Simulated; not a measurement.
**InSb: geometry relaxation (part 1 of 2)**

InSb (Pmm2, 2 atoms in the cell), computed with DFT PBEsol, scalar-relativistic, plane waves, PAW, no spin polarisation.

The structure derives from an entry of the Crystallography Open Database. Figures and captions count atoms from 1; the log counts them from 0 in places.

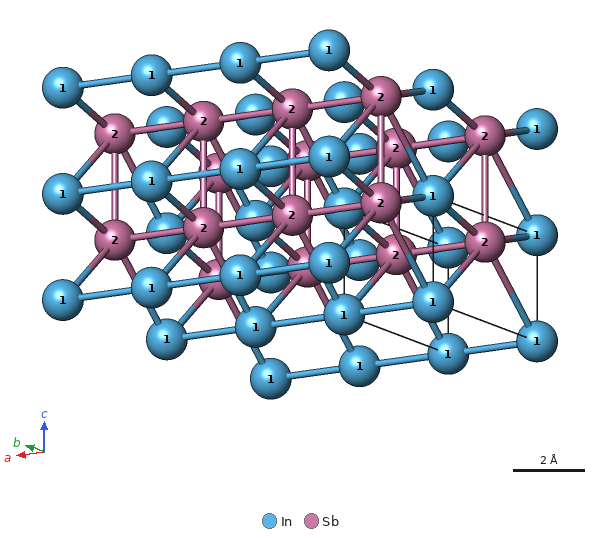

The starting structure (ball-and-stick view of the cell of the calculation, repeated 3 × 2 × 2, seen at an oblique angle; atoms are numbered from 1 in the order of the input).

Summary

```tsv
quantity	value
outcome	converged
space group (tolerance 0.01 Å)	Pmm2 (25)
electrons treated	28
free energy	−11933.4158 eV
Fermi energy	9.876 eV
gap on the k-point mesh	none (metallic)
pressure	0.00 GPa
final volume	55.97 Å³
largest force (length of the vector) at the end	under 0.001 eV/Å
final cell	a = 3.027 Å, b = 6.108 Å, c = 3.027 Å, α = 90.00°, β = 90.00°, γ = 90.00°
hardware	8 threads of Intel Xeon @ 2.50GHz (Skylake/Cascade Lake), 189 GiB of memory available, shared host
wall time	92 s (CPU time 11 min)
peak memory	0.67 GiB
```

Input
```yaml
crystal:
  lattice:
    - [2.9286977457, 0.0, 0.0]
    - [0.0, 5.6366645889, 0.0]
    - [0.0, 0.0, 3.0761861213]
  atoms:
    - { symbol: In, position: [0.0, 0.0, 0.0] }
    - { symbol: Sb, position: [0.0, 0.5, 0.75] }
basis:
  ecutwfc: 420
  ecutrho_ratio: 4
kpoints:
  mp_grid: { grid: [12, 6, 12] }
hamiltonian:
  xc: pbesol
scf:
  occupations: { method: gaussian, width: 0.05 }
output:
  forces: true
  stress: true
  eigenvalues: true
relax:
  f_tol: 0.01
  max_steps: 60
  cell: { stress_tol: 0.04 }
```

Command:
```bash
dft run input.yaml --threads 8 --pin off --max-ram 15360MiB --backend cpu --events-out ev --progress --plain --runs-dir out
```

Log
```
Engine: dft, x86_64-unknown-linux-gnu
Pseudopotentials: kind: paw
Pseudopotential: In, paw, valence charge 13, recommended cutoff 420 eV (normal), In.paw
Pseudopotential: Sb, paw, valence charge 15, recommended cutoff 420 eV (normal), Sb.paw
Functional definition: PBEsol
  exchange = pbesol_x
  correlation = pbesol_c
Crystal: 2 atoms, lattice volume = 50.782 Å³
Basis set: ecut = 420 eV, 1001 PW (Γ), exchange–correlation on 40×80×48 points (8 copies of the dense FFT grid, shifted against one another)
Bands: 18, of which v1, the nominal top of the filled ones, is band 14 counted from 1 (13 counted from 0)
Symmetry: 4 space group operations
Space group: Pmm2 (ITA 25), of the structure as read, at distance tolerance 3.7e-5 Å
k-points: 196 of 864 (time reversal used)
Non-local potential: In, projectors of the file, l = 0: 2, l = 1: 2, l = 2: 2, l = 3: 2
Non-local potential: Sb, projectors of the file, l = 0: 2, l = 1: 2, l = 2: 2, l = 3: 2
PAW form: soft (Blöchl's): semilocal exchange-correlation on the pseudo side does not see the compensation charge
PAW frozen core: In, regenerated for the run's functional, and the local potential with it (the file was generated under x = pbe(κ = 0.804, μ = 0.2195149727645171), c = pbe(β = 0.06672455060314922))
PAW frozen core: Sb, regenerated for the run's functional, and the local potential with it (the file was generated under x = pbe(κ = 0.804, μ = 0.2195149727645171), c = pbe(β = 0.06672455060314922))
PAW one-centre angular grid: In, 590 points (default); XC on 64 Gauss nodes
PAW one-centre angular grid: Sb, 590 points (default); XC on 64 Gauss nodes
Initial density: superposition of atomic densities (neutral atoms: chi_scale 0, normalization atom), corrected by the library's trained network
Initial wavefunctions: pseudopotential atomic-orbital guess
Functional: x = pbesol(κ = 0.804, μ = 0.12345679012345678), c = pbesol(β = 0.046)
SCF iter   1: F=—  HF=-11933.309380 eV  |F-HF|=—  |Δ(HF+E_count)|=         —  Δρ=3.63e-3  dr2=6.22e-3  ethr=1.77e-3  ⟨swp⟩=5.9  Hψ=17919  notcnv=0
preconditioner: auto → Kerker (q_TF=auto, 2.471 Å⁻¹)  [metal: Δε(μ)=0.012 eV  Ē_g=14.297 eV  σ=0.050 eV  W_gap=0.14  n_scr=16 (ndim 8)  ℏωp=22.1 eV  f_vac=0.000  D(μ)=1.20/eV (n_scr^D=4)]
SCF iter   2: F=—  HF=-11933.305415 eV  |F-HF|=—  |Δ(HF+E_count)|=   3.97e-3  Δρ=2.05e-3  dr2=2.29e-3  ethr=2.22e-5  ⟨swp⟩=2.2  Hψ=6403  notcnv=0  defer=1
SCF iter   3: F=—  HF=-11933.304713 eV  |F-HF|=—  |Δ(HF+E_count)|=   7.02e-4  Δρ=6.08e-4  dr2=1.41e-4  ethr=8.19e-6  ⟨swp⟩=2.0  Hψ=6220  notcnv=0  defer=1
SCF iter   4: F=—  HF=-11933.304667 eV  |F-HF|=—  |Δ(HF+E_count)|=   4.54e-5  Δρ=2.88e-4  dr2=6.04e-5  ethr=5.03e-7  ⟨swp⟩=2.0  Hψ=6212  notcnv=0  defer=1
SCF iter   5: F=—  HF=-11933.304650 eV  |F-HF|=—  |Δ(HF+E_count)|=   1.73e-5  Δρ=1.48e-4  dr2=1.20e-5  ethr=2.16e-7  ⟨swp⟩=2.1  Hψ=6192  notcnv=0  defer=1
SCF iter   6: F=—  HF=-11933.304646 eV  |F-HF|=—  |Δ(HF+E_count)|=   3.98e-6  Δρ=2.33e-5  dr2=4.09e-7  ethr=4.29e-8  ⟨swp⟩=2.9  Hψ=6518  notcnv=0  defer=1
SCF iter   7: F=-11933.304646 eV  HF=-11933.304646 eV  |F-HF|=3.78e-9  |Δ(HF+E_count)|=   8.09e-8  Δρ=4.04e-6  dr2=9.85e-9  ethr=3.57e-10  ⟨swp⟩=6.5  Hψ=16251  notcnv=0
SCF 1 converged in 7 iterations: F = -11933.304646 eV  dr2 = 9.85e-9
  greatest PAW one-centre occupation: 0.997 electrons in one spin orbital (limit 2), on the Sb atom at site 1 (counted from 0), in its partial waves of l = 2
relax step   1: F+E_penalty+E_count = -11933.30464593 eV  Δ(F+E_penalty+E_count) = +0.000e0 eV  max|allowed force component| = 1.544e-1 eV/Å  Δτ_max = 0.0000 Å  P = +5.524 GPa  Ω = 50.782 Å³  (7 SCF iters, dr2 threshold 1.00e-7 eV, accepted)
Crystal: 2 atoms, lattice volume = 56.217 Å³
Basis set: ecut = 420 eV, 1099 PW (Γ), exchange–correlation on 40×80×48 points (8 copies of the dense FFT grid, shifted against one another)
Initial density: handed on by an earlier stage of this run
Initial wavefunctions: those handed on with the density
iter 1 solved again at ethr=8.89e-5 eV; its pass at ethr=3.10e-3 eV (dr2=2.49e-2 eV) is discarded
SCF iter   1: F=—  HF=-11933.407020 eV  |F-HF|=—  |Δ(HF+E_count)|=         —  Δρ=4.18e-3  dr2=2.54e-2  ethr=8.89e-5  ⟨swp⟩=1.4  Hψ=25234  notcnv=0
preconditioner: auto → Kerker (q_TF=auto, 2.429 Å⁻¹)  [metal: Δε(μ)=0.015 eV  Ē_g=13.854 eV  σ=0.050 eV  W_gap=0.16  n_scr=16 (ndim 8)  ℏωp=21.0 eV  f_vac=0.000  D(μ)=1.07/eV (n_scr^D=2)]
SCF iter   2: F=—  HF=-11933.404132 eV  |F-HF|=—  |Δ(HF+E_count)|=   2.89e-3  Δρ=2.72e-3  dr2=1.21e-2  ethr=8.89e-5  ⟨swp⟩=1.0  Hψ=3528  notcnv=0
SCF iter   3: F=—  HF=-11933.401726 eV  |F-HF|=—  |Δ(HF+E_count)|=   2.41e-3  Δρ=5.00e-4  dr2=3.75e-4  ethr=4.32e-5  ⟨swp⟩=2.0  Hψ=4329  notcnv=0
SCF iter   4: F=—  HF=-11933.401675 eV  |F-HF|=—  |Δ(HF+E_count)|=   5.09e-5  Δρ=2.40e-4  dr2=5.59e-5  ethr=1.34e-6  ⟨swp⟩=1.8  Hψ=3949  notcnv=0
SCF iter   5: F=—  HF=-11933.401662 eV  |F-HF|=—  |Δ(HF+E_count)|=   1.33e-5  Δρ=4.38e-5  dr2=1.94e-6  ethr=2.00e-7  ⟨swp⟩=2.0  Hψ=4364  notcnv=0
SCF iter   6: F=-11933.401661 eV  HF=-11933.401661 eV  |F-HF|=1.02e-7  |Δ(HF+E_count)|=   3.36e-7  Δρ=1.74e-5  dr2=1.80e-7  ethr=7.14e-10  ⟨swp⟩=7.0  Hψ=17077  notcnv=0
SCF 2 converged in 6 iterations: F = -11933.401661 eV  dr2 = 1.80e-7
[... from here on the iterations of each SCF are left out, up to the last one ...]
relax step   2: F+E_penalty+E_count = -11933.40166136 eV  Δ(F+E_penalty+E_count) = -9.702e-2 eV  max|allowed force component| = 1.223e-3 eV/Å  Δτ_max = 0.0399 Å  P = -0.937 GPa  Ω = 56.217 Å³  energy of the carried Pulay correction = -1.323e-3 eV  (6 SCF iters, dr2 threshold 2.00e-7 eV, accepted)
Crystal: 2 atoms, lattice volume = 55.481 Å³
Basis set: ecut = 420 eV, 1079 PW (Γ), exchange–correlation on 40×80×48 points (8 copies of the dense FFT grid, shifted against one another)
preconditioner: auto → Kerker (q_TF=auto, 2.434 Å⁻¹)  [metal: Δε(μ)=0.009 eV  Ē_g=13.935 eV  σ=0.050 eV  W_gap=0.10  n_scr=16 (ndim 8)  ℏωp=21.2 eV  f_vac=0.000  D(μ)=0.87/eV (n_scr^D=2)]
SCF 3 converged in 5 iterations: F = -11933.408747 eV  dr2 = 5.11e-8
relax step   3: F+E_penalty+E_count = -11933.40874744 eV  Δ(F+E_penalty+E_count) = -7.086e-3 eV  max|allowed force component| = 2.482e-3 eV/Å  Δτ_max = 0.0019 Å  P = -0.255 GPa  Ω = 55.481 Å³  energy of the carried Pulay correction = -1.152e-3 eV  (5 SCF iters, dr2 threshold 2.00e-7 eV, accepted)
Crystal: 2 atoms, lattice volume = 55.717 Å³
Basis set: ecut = 420 eV, 1075 PW (Γ), exchange–correlation on 40×80×48 points (8 copies of the dense FFT grid, shifted against one another)
preconditioner: auto → Kerker (q_TF=auto, 2.433 Å⁻¹)  [metal: Δε(μ)=0.020 eV  Ē_g=13.923 eV  σ=0.050 eV  W_gap=0.22  n_scr=16 (ndim 8)  ℏωp=21.1 eV  f_vac=0.000  D(μ)=1.04/eV (n_scr^D=2)]
SCF 4 converged in 4 iterations: F = -11933.409866 eV  dr2 = 1.66e-7
relax step   4: F+E_penalty+E_count = -11933.40986641 eV  Δ(F+E_penalty+E_count) = -1.119e-3 eV  max|allowed force component| = 7.307e-3 eV/Å  Δτ_max = 0.0123 Å  P = -0.396 GPa  Ω = 55.717 Å³  energy of the carried Pulay correction = -1.207e-3 eV  (4 SCF iters, dr2 threshold 2.00e-7 eV, accepted)
Crystal: 2 atoms, lattice volume = 55.283 Å³
Basis set: ecut = 420 eV, 1059 PW (Γ), exchange–correlation on 40×80×48 points (8 copies of the dense FFT grid, shifted against one another)
preconditioner: auto → Kerker (q_TF=auto, 2.436 Å⁻¹)  [metal: Δε(μ)=0.025 eV  Ē_g=13.964 eV  σ=0.050 eV  W_gap=0.27  n_scr=16 (ndim 8)  ℏωp=21.2 eV  f_vac=0.000  D(μ)=1.02/eV (n_scr^D=2)]
SCF 5 converged in 5 iterations: F = -11933.410526 eV  dr2 = 5.69e-9
relax step   5: F+E_penalty+E_count = -11933.41052583 eV  Δ(F+E_penalty+E_count) = -6.594e-4 eV  max|allowed force component| = 4.087e-3 eV/Å  Δτ_max = 0.0020 Å  P = +0.011 GPa  Ω = 55.283 Å³  energy of the carried Pulay correction = -1.105e-3 eV  (5 SCF iters, dr2 threshold 2.00e-7 eV, accepted)
Crystal: 2 atoms, lattice volume = 55.303 Å³
preconditioner: auto → Kerker (q_TF=auto, 2.436 Å⁻¹)  [metal: Δε(μ)=0.023 eV  Ē_g=13.961 eV  σ=0.050 eV  W_gap=0.25  n_scr=16 (ndim 8)  ℏωp=21.2 eV  f_vac=0.000  D(μ)=1.04/eV (n_scr^D=2)]
SCF 6 converged in 5 iterations: F = -11933.410552 eV  dr2 = 5.03e-10
relax step   6: F+E_penalty+E_count = -11933.41055201 eV  Δ(F+E_penalty+E_count) = -2.618e-5 eV  max|allowed force component| = 3.232e-3 eV/Å  Δτ_max = 0.0044 Å  P = +0.002 GPa  Ω = 55.303 Å³  energy of the carried Pulay correction = -1.110e-3 eV  (5 SCF iters, dr2 threshold 4.52e-9 eV, accepted)
Crystal: 2 atoms, lattice volume = 55.372 Å³
preconditioner: auto → Kerker (q_TF=auto, 2.435 Å⁻¹)  [metal: Δε(μ)=0.014 eV  Ē_g=13.962 eV  σ=0.050 eV  W_gap=0.15  n_scr=16 (ndim 8)  ℏωp=21.2 eV  f_vac=0.000  D(μ)=1.03/eV (n_scr^D=2)]
SCF 7 converged in 8 iterations: F = -11933.410625 eV  dr2 = 3.25e-12
relax step   7: F+E_penalty+E_count = -11933.41062544 eV  Δ(F+E_penalty+E_count) = -7.343e-5 eV  max|allowed force component| = 1.306e-3 eV/Å  Δτ_max = 0.0207 Å  P = -0.013 GPa  Ω = 55.372 Å³  energy of the carried Pulay correction = -1.126e-3 eV  (8 SCF iters, accepted)
Crystal: 2 atoms, lattice volume = 55.416 Å³
preconditioner: auto → Kerker (q_TF=auto, 2.435 Å⁻¹)  [metal: Δε(μ)=0.017 eV  Ē_g=13.964 eV  σ=0.050 eV  W_gap=0.19  n_scr=16 (ndim 8)  ℏωp=21.2 eV  f_vac=0.000  D(μ)=0.97/eV (n_scr^D=2)]
SCF 8 converged in 6 iterations: F = -11933.410669 eV  dr2 = 7.81e-10
relax step   8: F+E_penalty+E_count = -11933.41066935 eV  Δ(F+E_penalty+E_count) = -4.391e-5 eV  max|allowed force component| = 1.191e-3 eV/Å  Δτ_max = 0.0195 Å  P = -0.010 GPa  Ω = 55.416 Å³  energy of the carried Pulay correction = -1.137e-3 eV  (6 SCF iters, dr2 threshold 9.68e-9 eV, accepted)
Crystal: 2 atoms, lattice volume = 55.482 Å³
Basis set: ecut = 420 eV, 1061 PW (Γ), exchange–correlation on 40×80×48 points (8 copies of the dense FFT grid, shifted against one another)
preconditioner: auto → Kerker (q_TF=auto, 2.434 Å⁻¹)  [metal: Δε(μ)=0.010 eV  Ē_g=13.969 eV  σ=0.050 eV  W_gap=0.11  n_scr=16 (ndim 8)  ℏωp=21.2 eV  f_vac=0.000  D(μ)=0.90/eV (n_scr^D=2)]
SCF 9 converged in 9 iterations: F = -11933.410763 eV  dr2 = 1.72e-12
relax step   9: F+E_penalty+E_count = -11933.41076340 eV  Δ(F+E_penalty+E_count) = -9.405e-5 eV  max|allowed force component| = 2.789e-3 eV/Å  Δτ_max = 0.0351 Å  P = +0.001 GPa  Ω = 55.482 Å³  energy of the carried Pulay correction = -1.152e-3 eV  (9 SCF iters, accepted)
Crystal: 2 atoms, lattice volume = 55.648 Å³
Basis set: ecut = 420 eV, 1069 PW (Γ), exchange–correlation on 40×80×48 points (8 copies of the dense FFT grid, shifted against one another)
preconditioner: auto → Kerker (q_TF=auto, 2.433 Å⁻¹)  [metal: Δε(μ)=0.005 eV  Ē_g=13.977 eV  σ=0.050 eV  W_gap=0.05  n_scr=16 (ndim 8)  ℏωp=21.1 eV  f_vac=0.000  D(μ)=1.17/eV (n_scr^D=2)]
SCF 10 converged in 7 iterations: F = -11933.411230 eV  dr2 = 9.84e-10
relax step  10: F+E_penalty+E_count = -11933.41123049 eV  Δ(F+E_penalty+E_count) = -4.671e-4 eV  max|allowed force component| = 1.623e-3 eV/Å  Δτ_max = 0.0756 Å  P = +0.007 GPa  Ω = 55.648 Å³  energy of the carried Pulay correction = -1.191e-3 eV  (7 SCF iters, dr2 threshold 9.31e-9 eV, accepted)
Crystal: 2 atoms, lattice volume = 55.907 Å³
preconditioner: auto → Kerker (q_TF=auto, 2.431 Å⁻¹)  [metal: Δε(μ)=0.003 eV  Ē_g=13.986 eV  σ=0.050 eV  W_gap=0.03  n_scr=16 (ndim 8)  ℏωp=21.1 eV  f_vac=0.000  D(μ)=0.90/eV (n_scr^D=2)]
SCF 11 converged in 6 iterations: F = -11933.413065 eV  dr2 = 4.22e-8
relax step  11: F+E_penalty+E_count = -11933.41306507 eV  Δ(F+E_penalty+E_count) = -1.835e-3 eV  max|allowed force component| = 5.436e-3 eV/Å  Δτ_max = 0.1086 Å  P = -0.054 GPa  Ω = 55.907 Å³  energy of the carried Pulay correction = -1.251e-3 eV  (6 SCF iters, dr2 threshold 1.96e-7 eV, accepted)
Crystal: 2 atoms, lattice volume = 56.239 Å³
Basis set: ecut = 420 eV, 1085 PW (Γ), exchange–correlation on 40×80×48 points (8 copies of the dense FFT grid, shifted against one another)
preconditioner: auto → Kerker (q_TF=auto, 2.429 Å⁻¹)  [metal: Δε(μ)=0.039 eV  Ē_g=13.989 eV  σ=0.050 eV  W_gap=0.38  n_scr=16 (ndim 8)  ℏωp=21.0 eV  f_vac=0.000  D(μ)=0.42/eV (n_scr^D=2)]
SCF 12 converged in 7 iterations: F = -11933.412072 eV  dr2 = 2.31e-8
relax step  12: F+E_penalty+E_count = -11933.41207240 eV  Δ(F+E_penalty+E_count) = +9.927e-4 eV  max|allowed force component| = 3.689e-3 eV/Å  Δτ_max = 0.1767 Å  P = -0.207 GPa  Ω = 56.239 Å³  energy of the carried Pulay correction = -1.328e-3 eV  (7 SCF iters, dr2 threshold 2.00e-7 eV, rejected (line search))
Crystal: 2 atoms, lattice volume = 55.870 Å³
preconditioner: auto → Kerker (q_TF=auto, 2.432 Å⁻¹)  [metal: Δε(μ)=0.008 eV  Ē_g=14.019 eV  σ=0.050 eV  W_gap=0.09  n_scr=16 (ndim 8)  ℏωp=21.1 eV  f_vac=0.000  D(μ)=0.65/eV (n_scr^D=2)]
SCF 13 converged in 10 iterations: F = -11933.414167 eV  dr2 = 5.34e-12
relax step  13: F+E_penalty+E_count = -11933.41416727 eV  Δ(F+E_penalty+E_count) = -1.102e-3 eV  max|allowed force component| = 4.705e-3 eV/Å  Δτ_max = 0.0499 Å  P = +0.053 GPa  Ω = 55.870 Å³  energy of the carried Pulay correction = -1.243e-3 eV  (10 SCF iters, accepted)
Crystal: 2 atoms, lattice volume = 55.976 Å³
Basis set: ecut = 420 eV, 1077 PW (Γ), exchange–correlation on 40×80×48 points (8 copies of the dense FFT grid, shifted against one another)
preconditioner: auto → Kerker (q_TF=auto, 2.431 Å⁻¹)  [metal: Δε(μ)=0.007 eV  Ē_g=14.011 eV  σ=0.050 eV  W_gap=0.08  n_scr=16 (ndim 8)  ℏωp=21.1 eV  f_vac=0.000  D(μ)=0.42/eV (n_scr^D=2)]
SCF 14 converged in 7 iterations: F = -11933.414375 eV  dr2 = 6.46e-9
relax step  14: F+E_penalty+E_count = -11933.41437480 eV  Δ(F+E_penalty+E_count) = -2.075e-4 eV  max|allowed force component| = 3.783e-4 eV/Å  Δτ_max = 0.0998 Å  P = +0.008 GPa  Ω = 55.976 Å³  energy of the carried Pulay correction = -1.267e-3 eV  (7 SCF iters, dr2 threshold 1.32e-8 eV, accepted)
Crystal: 2 atoms, lattice volume = 55.927 Å³
preconditioner: auto → Kerker (q_TF=auto, 2.431 Å⁻¹)  [metal: Δε(μ)=0.013 eV  Ē_g=14.014 eV  σ=0.050 eV  W_gap=0.15  n_scr=16 (ndim 8)  ℏωp=21.1 eV  f_vac=0.000  D(μ)=0.57/eV (n_scr^D=2)]
SCF 15 converged in 5 iterations: F = -11933.414595 eV  dr2 = 1.18e-7
relax step  15: F+E_penalty+E_count = -11933.41459477 eV  Δ(F+E_penalty+E_count) = -2.200e-4 eV  max|allowed force component| = 7.029e-4 eV/Å  Δτ_max = 0.0201 Å  P = +0.027 GPa  Ω = 55.927 Å³  energy of the carried Pulay correction = -1.256e-3 eV  (5 SCF iters, dr2 threshold 2.00e-7 eV, accepted)
Crystal: 2 atoms, lattice volume = 55.965 Å³
preconditioner: auto → Kerker (q_TF=auto, 2.431 Å⁻¹)  [metal: Δε(μ)=0.053 eV  Ē_g=14.010 eV  σ=0.050 eV  W_gap=0.46  n_scr=16 (ndim 8)  ℏωp=21.1 eV  f_vac=0.000  D(μ)=0.52/eV (n_scr^D=2)]
SCF 16 converged in 5 iterations: F = -11933.414607 eV  dr2 = 1.17e-8
```
